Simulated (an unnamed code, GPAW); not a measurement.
# TiTe2 sheet: optical absorption, part 2 of 2

A sheet has no bulk dielectric constant, so the results for TiTe2 are given per area. The cell is first relaxed with the unnamed code.

GPAW 26.7.0; DFT, revPBE, plane-wave PAW (GPAW data sets), scalar-relativistic, RPA, optical limit.

So far: The structure; Relaxation.

## (3) Ground state

The self-consistent density comes first; it also tells whether there is a gap, which decides the occupations and the need for a Drude term.

This step: DFT, revPBE, plane-wave PAW (GPAW data sets), scalar-relativistic, ground state (GPAW 26.7.0).

The cell differs from the one that the last finished run ended in (c 30.631 → 19.415 Å).

The input, gs.py:

```python
from ase import Atoms
from ase.dft.bandgap import bandgap
from gpaw import GPAW, PW, FermiDirac

atoms = Atoms(['Te', 'Te', 'Ti'],
              cell=[[3.80562776, 0.00000000, 0.00000000],
                    [1.90281388, 3.29577032, 0.00000000],
                    [0.00000000, 0.00000000, 19.41534880]],
              scaled_positions=[[1.00000000, 0.00000000, 0.58933983],
                                [0.66666667, 0.66666667, 0.41066017],
                                [0.33333333, 0.33333333, 0.50000000]],
              pbc=[True, True, False])
atoms.calc = GPAW(mode=PW(450), xc='revPBE', kpts={'size': (7, 7, 1), 'gamma': True},
                  occupations=FermiDirac(0.05), maxiter=150, txt='gs.txt')
print('energy (eV)', atoms.get_potential_energy())
print('Fermi level (eV)', atoms.calc.get_fermi_level())
print('valence electrons', atoms.calc.get_number_of_electrons())
print('gap (eV)', bandgap(atoms.calc, output=None)[0])
print('direct gap (eV)', bandgap(atoms.calc, direct=True, output=None)[0])
atoms.calc.write('gs.gpw')
```

Started as:

```
OMP_NUM_THREADS=1 python gs.py
```

Numbers of over 12 decimals in the logs are rounded to 6 here.

Output:

```text
__  _  _
 | _ |_)|_||  |
 |__||  | ||/\| - 26.7.0

Versions:
  Python: 3.12.14
  ASE:    3.29.0
  Numpy:  2.5.5
  Scipy:  1.18.1
  Libxc:  7.0.0

Input parameters:
  mode=PW(ecut=450.000000),
  kpts=MonkhorstPack(size=(7, 7, 1), gamma=True),
  maxiter=150,
  occupations=Occupations(name='fermi-dirac', width=0.05, fixmagmom=False),
  xc=XC(name='revPBE')

Diagonalizing LCAO Hamiltonian
Converting LCAO to pw mode

            Te

        Ti
              Te

Atoms  # Å, Bohr magnetons
|   | symbol |        x |        y |         z |    initial magnetic moments |
| 0 |     Te | 3.805628 | 0.000000 | 11.442238 | ( 0.0000,  0.0000,  0.0000) |
| 1 |     Te | 3.805628 | 2.197180 |  7.973110 | ( 0.0000,  0.0000,  0.0000) |
| 2 |     Ti | 1.902814 | 1.098590 |  9.707674 | ( 0.0000,  0.0000,  0.0000) |

Unit cell  # Å
| periodic |        x |        y |         z |   lengths |    angles |
|      yes | 3.805628 | 0.000000 |  0.000000 |  3.805628 | 90.000000 |
|      yes | 1.902814 | 3.295770 |  0.000000 |  3.805628 | 90.000000 |
|       no | 0.000000 | 0.000000 | 19.415349 | 19.415349 | 60.000000 |

Number of symmetries: 2
Symmetry operations  # r_c * U_cc + t_c -> r_c
|   | kind |            matrix            |
| 0 |  E   |  1, 0, 0,  0, 1, 0,  0, 0, 1 |
| 1 |  σ   | -1, 0, 0, -1, 1, 0,  0, 0, 1 |

BZ-sampling:
  Number of BZ points: 49
  Number of IBZ points: 16

  Monkhorst-Pack size: [7, 7, 1]
  Monkhorst-Pack shift: [0, 0, 0]

K-points  # in reciprocal-cell coordinates
|     |                                coordinates |     weight |
|   0 | (  0.00000000,   0.00000000,   0.00000000) | 0.02040816 |
|   1 | (  0.00000000,   0.14285714,   0.00000000) | 0.04081633 |
|   2 | (  0.00000000,   0.28571429,   0.00000000) | 0.04081633 |
|   3 | (  0.00000000,   0.42857143,   0.00000000) | 0.04081633 |
|   4 | (  0.14285714,  -0.42857143,   0.00000000) | 0.04081633 |
|   5 | (  0.14285714,   0.14285714,   0.00000000) | 0.08163265 |
|   6 | (  0.14285714,   0.28571429,   0.00000000) | 0.08163265 |
|   7 | (  0.14285714,   0.42857143,   0.00000000) | 0.08163265 |
|   8 | (  0.28571429,  -0.28571429,   0.00000000) | 0.08163265 |
|   9 | (  0.28571429,   0.14285714,   0.00000000) | 0.04081633 |
| ... |                                            |            |
|  15 | (  0.42857143,   0.42857143,   0.00000000) | 0.08163265 |

Plane wave coefficients: 5335
Cutoff: 450.000000 eV

Spin-components: 1 (collinear spins)
Bands:           19
Projectors:      16
Spin-degeneracy: 2
Datatype:        complex128

Parallelization:
  kpt:    1
  domain: 1
  band:   1

Density:
  Valence electrons: 24.0
  Components: 1
  Grid points: [20 20 96]
  Charge: 0.0  # |e|

Potential:
  Grid points: [20 20 96]

species:
  Te:
    name:    Tellurium
    id:
    Z:       52.0
    valence: 6
    core:    46
    charge:  0.0  # [|e|]
    compensation charges:
      type: gauss
      rc: 0.36  # [Å]
      lmax: 2
    cutoffs:
      filter: 2.09  # [Å]
      core: 3.17  # [Å]
    projectors
    | kind |    occ | energy [eV] | rcut [Å] |
    |   5s |  2.000 |     -15.027 |    1.180 |
    |   5p |  4.000 |      -5.913 |    1.196 |
    |    s |        |      12.185 |    1.180 |
    |    p |        |      21.299 |    1.196 |
    |    d |        |       0.000 |    1.238 |

    Using partial waves for Te as LCAO basis

  Ti:
    name:    Titanium
    id:
    Z:       22.0
    valence: 12
    core:    10
    charge:  0.0  # [|e|]
    compensation charges:
      type: gauss
      rc: 0.38  # [Å]
      lmax: 2
    cutoffs:
      filter: 2.23  # [Å]
      core: 1.02  # [Å]
    projectors
    | kind |    occ | energy [eV] | rcut [Å] |
    |   3s |  2.000 |     -62.686 |    1.270 |
    |   4s |  2.000 |      -4.427 |    1.270 |
    |   3p |  6.000 |     -38.877 |    1.058 |
    |   4p |  0.000 |      -1.455 |    1.058 |
    |   3d |  2.000 |      -4.209 |    1.058 |
    |    d |        |      23.002 |    1.058 |

    Using partial waves for Ti as LCAO basis

Reference energy: -392822.062342  # eV

eigensolver:
  PPCG
  Converge bands: occupied
  niter=2

density mixing:
  MSR1-Mixer
  Pratt-step length: 0.05
  Maximum mixing coefficient: 0.75
  Old densities: 10
  SVD Regularization: 0.005
  Good broyden scale: 1.0
  Trust region scale: 1.0
  Backstep threshold: 4.0
  History deletion threshold: 6.0
  Fourier metric: weight=20.0, sigma=0.015

occupation numbers:
  Fermi-Dirac:
    width: 0.0500  # eV

poisson solver:
  ecut: 3600.000000  # eV

xc functional:
  name: revPBE with 2 nearest neighbor stencil

convergence criteria:
- Maximum [total energy] change in last 3 cyles: 0.0005 eV / valence electron
- Maximum integral of absolute [dens]ity change: 0.0001 electrons / valence electron
- Maximum integral of absolute [eigenst]ate change: 4e-08 eV^2 / valence electron
maximum number of iterations: 150

SCF iterations
|iter     |      energy | eigst |  dens |
|iter:   1||  -14.429567 | -0.03 |       |
|iter:   2||  -14.391806 | -2.05 | -1.19 |
|iter:   3||  -14.323994 | -1.76 | -1.23 |
|iter:   4||  -14.346154 | -1.80 | -1.45 |
|iter:   5||  -14.259346 | -2.45 | -1.46 |
|iter:   6||  -14.261270 | -3.23 | -1.99 |
|iter:   7||  -14.261381c| -4.10 | -2.76 |
|iter:   8||  -14.261408c| -4.68 | -3.31 |
|iter:   9||  -14.261408c| -5.25 | -3.75 |
|iter:  10||  -14.261409c| -5.68 | -3.90 |
|iter:  11||  -14.261409c| -6.20 | -4.69c|
|iter:  12||  -14.261409c| -6.57 | -5.13c|
|iter:  13||  -14.261409c| -7.03 | -5.80c|
|iter:  14||  -14.261409c| -7.36 | -6.17c|
|iter:  15||  -14.261409c| -7.62c| -6.55c|

Converged in 15 steps
Energy contributions relative to reference atoms: (reference = -392822.062342)

Energy contributions:
  Kinetic:          22.569899
  Coulomb:         -23.967705
  Zero:              0.301947
  External:          0.000000
  Xc:              -13.157162
  Entropy:          -0.016776
  Spinorbit:         0.000000
  ----------------------------
  Free energy:     -14.269796
  Extrapolated:    -14.261409

dipole moment: (-23.601524, -13.626345, -0.000549)  # |e|*Ang

Fermi level: -1.080
Eigenvalues  # (at kpt = [0.000, 0.000, 0.000])
| band index |      eig [eV] | occ [0-2] |
|          0 |       -58.738 |     2.000 |
|        ... |               |           |
|          2 |       -34.931 |     2.000 |
|          3 |       -34.898 |     2.000 |
|          4 |       -12.860 |     2.000 |
|          5 |       -12.040 |     2.000 |
|          6 |        -5.109 |     2.000 |
|          7 |        -2.552 |     2.000 |
|          8 |        -2.552 |     2.000 |
|          9 |        -2.329 |     2.000 |
|         10 |        -0.634 |     0.000 |
|         11 |        -0.634 |     0.000 |
|         12 |        -0.484 |     0.000 |
|         13 |        -0.025 |     0.000 |
|         14 |        -0.025 |     0.000 |
|         15 |         2.201 |     0.000 |
|         16 |         2.201 |     0.000 |
|         17 |         3.045 |     0.000 |
|         18 |         3.469 |     0.000 |

No gap
No difference between direct/indirect transitions
vacuum-level: 3.782  # V

--- standard output ---
energy (eV) -14.261409
Fermi level (eV) -1.080410
valence electrons 24.0
gap (eV) 0.0
direct gap (eV) 0.0
```

Numbers from this step:

| Item | Value |
| --- | --- |
| energy | -14.26 eV |
| Fermi energy | -1.080 eV |
| electrons | 24 |

There are states at the Fermi level within the smearing, so the occupations stay smeared and the carriers get a Drude term.

## (4) Bands for the response

The response needs many more empty bands than the density does.

This step: DFT, revPBE, plane-wave PAW (GPAW data sets), scalar-relativistic, bands at fixed density (GPAW 26.7.0).

The input, nscf.py:

```python
from ase.dft.bandgap import bandgap
from gpaw import GPAW, FermiDirac

calc = GPAW('gs.gpw').fixed_density(kpts={'size': (20, 20, 1), 'gamma': True}, nbands=57, convergence={'bands': 51},
                                    occupations=FermiDirac(0.05), txt='nscf.txt')
print('gap (eV)', bandgap(calc, output=None)[0])
print('direct gap (eV)', bandgap(calc, direct=True, output=None)[0])
print('top band over the Fermi level (eV)', min(calc.get_eigenvalues(kpt=k)[50] for k in range(len(calc.get_ibz_k_points()))) - calc.get_fermi_level())
calc.write('full.gpw', mode='all')
```

Started as:

```
OMP_NUM_THREADS=1 python nscf.py
```

Output:

```text
Diagonalizing LCAO Hamiltonian
Converting LCAO to pw mode
convergence criteria:
- Maximum integral of absolute [eigenst]ate change: 4e-08 eV^2 / valence electron
maximum number of iterations: 150

SCF iterations
|iter     |      energy | eigst |  dens |
|iter:   1||             | +3.50 |       |
|iter:   2||             | +2.10 |       |
|iter:   3||             | +1.19 |       |
|iter:   4||             | +0.09 |       |
|iter:   5||             | -0.91 |       |
|iter:   6||             | -1.79 |       |
|iter:   7||             | -2.57 |       |
|iter:   8||             | -3.32 |       |
|iter:   9||             | -4.01 |       |
|iter:  10||             | -4.68 |       |
|iter:  11||             | -5.32 |       |
|iter:  12||             | -5.95 |       |
|iter:  13||             | -6.51 |       |
|iter:  14||             | -7.01 |       |
|iter:  15||             | -7.42c|       |
SCF steps: 15
  __  _  _
 | _ |_)|_||  |
 |__||  | ||/\| - 26.7.0

Versions:
  Python: 3.12.14
  ASE:    3.29.0
  Numpy:  2.5.5
  Scipy:  1.18.1
  Libxc:  7.0.0

Input parameters:
  mode=PW(ecut=450.000000),
  convergence={'bands': 51},
  gpts=array([20, 20, 96]),
  kpts=MonkhorstPack(size=(20, 20, 1), gamma=True),
  maxiter=150,
  nbands=57,
  occupations=Occupations(name='fermi-dirac', width=0.05, fixmagmom=False),
  parallel={},
  xc=XC(name='revPBE')

--- standard output ---
gap (eV) 0.0
direct gap (eV) 0.0
top band over the Fermi level (eV) 16.437842
```

## (5) Dielectric function, RPA

Local fields let the induced charge screen the field inside the cell, which as a rule lowers ε, most along directions where the density is uneven.

This step: DFT, revPBE, plane-wave PAW (GPAW data sets), scalar-relativistic, RPA, optical limit (GPAW 26.7.0).

The input, df.py:

```python
from gpaw.response.df import DielectricFunction

df = DielectricFunction('full.gpw', frequencies={'type': 'nonlinear', 'domega0': 0.03, 'omega2': 8},
                        ecut=50,
                        eta=0.2,
                        nbands=51,
                        truncation='2D',
                        rate=0.03,
                        txt='df.txt')
for direction in ['x', 'z']:
    df.get_polarizability(xc='RPA', direction=direction, filename=f'df_{direction}.csv')
```

Started as:

```
OMP_NUM_THREADS=1 python df.py
```

Output:

```text
Using integrator: PointIntegrator
NonLinearFrequencyDescriptor(from 0.000 to 76.487 eV, 515 points)
Nonperiodic BCs:  [False False  True]
Using integrator: PointIntegrator
NonLinearFrequencyDescriptor(from 0.000 to 76.487 eV, 515 points)
Nonperiodic BCs:  [False False  True]
Using integrator: PointIntegrator

Calculating chi0 body with:
    Ground state adapter containing:
    Number of spins: 1
    Number of kpoints: 400
    Number of irreducible kpoints: 111
    Number of completely occupied states: 10
    Number of partially occupied states: 13

    Linear response parametrization:
    q_c: [0.0, 0.0, 0.0]
    Number of frequency points: 515
    Planewave cutoff: 50.0
    Number of bands: 51
    Number of planewaves: 191
    Broadening (eta): 0.2

Integrating chi0 body.

Symmetries of q_c:
    Direct symmetries (Uq -> q): 2
    Indirect symmetries (TUq -> q): 2
In total 4 allowed symmetries.

111 groups of equivalent kpoints. 72.250000% reduction.

Integral kind: spectral function

Calculating chi0 optical extensions with:
    Ground state adapter containing:
    Number of spins: 1
    Number of kpoints: 400
    Number of irreducible kpoints: 111
    Number of completely occupied states: 10
    Number of partially occupied states: 13

    Linear response parametrization:
    Number of frequency points: 515
    Planewave cutoff: 50.0
    Number of bands: 51
    Number of planewaves: 191
    Broadening (eta): 0.2
Integrating chi0 head and wings.

Symmetries of q_c:
    Direct symmetries (Uq -> q): 2
    Indirect symmetries (TUq -> q): 2
In total 4 allowed symmetries.

111 groups of equivalent kpoints. 72.250000% reduction.

Integral kind: spectral function wings

Calculating drude chi0 with:
    Number of frequency points:515
    Plasma frequency decay rate: 0.03 eV

    Ground state adapter containing:
    Number of spins: 1
    Number of kpoints: 400
    Number of irreducible kpoints: 111
    Number of completely occupied states: 10
    Number of partially occupied states: 13

Symmetries of q_c:
    Direct symmetries (Uq -> q): 2
    Indirect symmetries (TUq -> q): 2
In total 4 allowed symmetries.

111 groups of equivalent kpoints. 72.250000% reduction.

Integral kind: intraband
Plasma frequency:
[[1.66+0.j 0.  +0.j 0.  +0.j]
 [0.  +0.j 1.66-0.j 0.  +0.j]
 [0.  +0.j 0.  +0.j 0.  -0.j]]
```

Numbers from this step:

| Quantity | Value |
| --- | --- |
| strongest absorbance peak | 7.805 eV |
| peak absorbance | 12.09 % |

Some rows of df_x.csv (energy; Re and Im without local fields; Re and Im with them):

```text
0.000000, 4757.480607, 0.000000, 4756.630460, 0.000000
0.460735, -0.338234, 16.944179, -0.885096, 16.345381
0.943989, -3.741519, 13.430603, -3.628103, 13.573513
1.451455, -0.754509, 5.393326, -1.230741, 5.396887
1.984998, 1.640467, 5.104289, 1.141820, 4.887989
2.546682, 2.277367, 4.951184, 1.873853, 4.579471
3.138794, 0.658155, 6.808919, 0.562959, 6.254999
3.763875, -0.484857, 5.427565, -0.298690, 5.057338
4.424758, -1.664346, 3.570571, -1.674658, 3.527973
5.124608, -0.784264, 2.008634, -0.942338, 1.929944
5.866977, 0.243769, 1.541425, -0.051410, 1.416662
6.655862, 0.302018, 2.647527, 0.067400, 2.378823
7.495775, -0.042160, 3.193529, -0.210274, 2.639221
8.391833, -1.473195, 2.788092, -1.184008, 2.289177
9.349861, -1.523914, 1.829694, -1.205137, 1.519072
10.376517, -1.345658, 1.296918, -1.009607, 1.116746
11.479449, -1.147957, 0.953939, -0.860062, 0.825193
12.667487, -1.093738, 0.615510, -0.839946, 0.608249
13.950874, -0.951967, 0.363876, -0.679118, 0.513169
```

The absorbance of the free sheet, E ∥ x has structure finer than the step of the table below, so its rows give means over 1 eV, whole bins alone (the curve runs from 0.305 to 15.0 eV). Peaks (eV: height): 0.7: 8.63, 3.1: 11.1, 3.9: 11.0, 7.8: 12.1.

Table of absorbance of the free sheet, E ∥ x by photon energy; means over each step:

```
photon energy (eV)  absorbance of the free sheet, E ∥ x (%)
                 1                                     6.71
                 2                                     5.67
                 3                                     9.42
                 4                                     10.2
                 5                                     6.51
                 6                                     6.43
                 7                                     9.74
                 8                                     11.3
                 9                                     8.71
                10                                     6.94
                11                                     5.82
                12                                     5.44
                13                                     4.59
                14                                     4.39
```

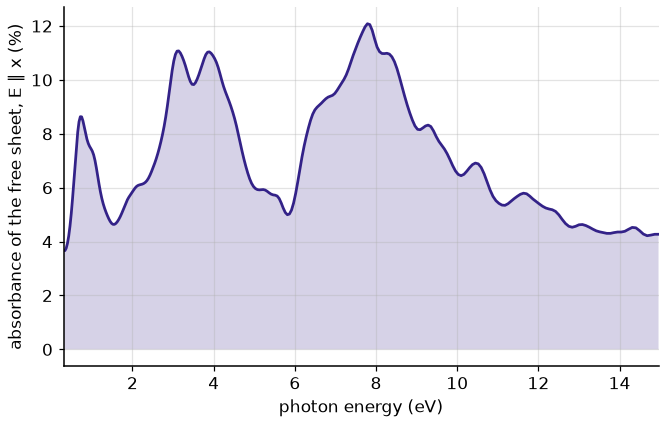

Absorbance of the free sheet, E ∥ x, plotted against photon energy.

The Im polarisability per area has structure finer than the step of the table below, so its rows give means over 1 eV, whole bins alone (the curve runs from 0.305 to 15.0 eV). Peaks (eV: height): E ∥ x 0.7: 21.2.

Table of Im polarisability per area by photon energy; means over each step:

```
photon energy (eV)  E ∥ x (Å)  E ∥ z (Å)
                 1       12.9    0.00196
                 2       4.75    0.00719
                 3       5.45    0.00901
                 4       4.50     0.0130
                 5       2.22     0.0390
                 6       1.80     0.0739
                 7       2.43     0.0828
                 8       2.53     0.0958
                 9       1.68      0.145
                10       1.18      0.182
                11      0.887      0.195
                12      0.756      0.222
                13      0.583      0.281
                14      0.515      0.356
```

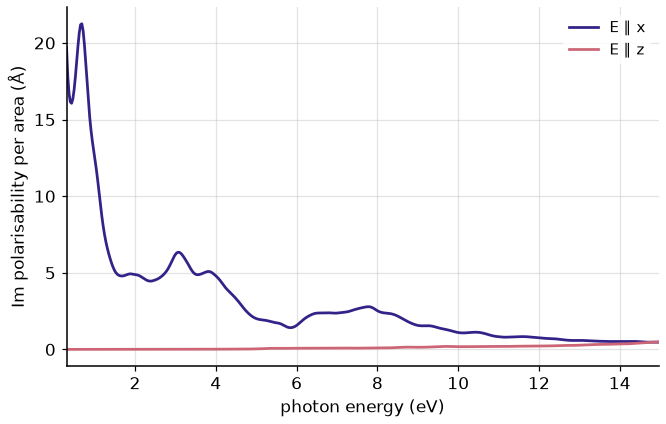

Im polarisability per area against photon energy.

Re polarisability per area against photon energy:

```
photon energy (eV)  E ∥ x (Å)  E ∥ z (Å)
                 1      -3.69      0.448
                 2       1.15      0.455
                 3       1.60      0.464
                 4      -1.11      0.483
                 5      -1.15      0.524
                 6      0.276      0.515
                 7    -0.0523      0.520
                 8     -0.973      0.553
                 9      -1.25      0.568
                10      -1.13      0.561
                11      -1.01      0.586
                12     -0.887      0.630
                13     -0.766      0.695
                14     -0.676      0.742
```

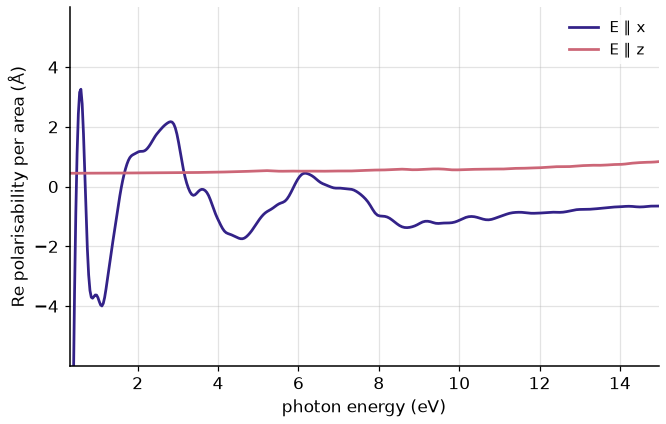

Re polarisability per area against photon energy. Below 1 eV the curve runs off the scale.

## (6) Outcome

| Item | Value |
| --- | --- |
| strongest absorbance peak | 7.80 eV |
| peak absorbance | 12.1 % |

In words: At this level (revPBE, RPA) the TiTe2 sheet is metallic or nearly so and absorbs 6.1 % of green light at normal incidence. In the base run the highest peak of the absorbance, the carriers’ rise at the lowest energies apart, is 12.1 % of normally incident light, at 7.80 eV (E ∥ x, up to 15 eV). The carriers' damping of 0.03 eV is typed, not computed; it shapes the response at the lowest energies. Spin-orbit coupling is left out although heavy atoms are present. The sum runs over mesh points, so small or evenly spaced maxima can still be ripples of the mesh. GPAW gives the polarisability directly, with the Coulomb interaction cut off across the sheet. In this version of GPAW the matrix elements of the optical limit are incomplete, which can lower ε − 1 by up to a tenth where first-row anions or d states rule, and shift it by more in d metals. GPAW's carrier term has the form −ωp²/(ω + i·rate)², which damps like twice the rate and fails at low energy, so the curves leave the lowest energies out.

[Machine, clock and banner lines and Python warnings are left out of the logs.]

[Logs are printed without paths, hosts, clocks, repeated set-up lines and the standing remarks that a program may print on its own settings, such as how far it seeks lower states.]

[Hosts, paths, dates, database ids (printed as entryN), source tags and the programs' standing remarks are cut or masked in the printed files.]
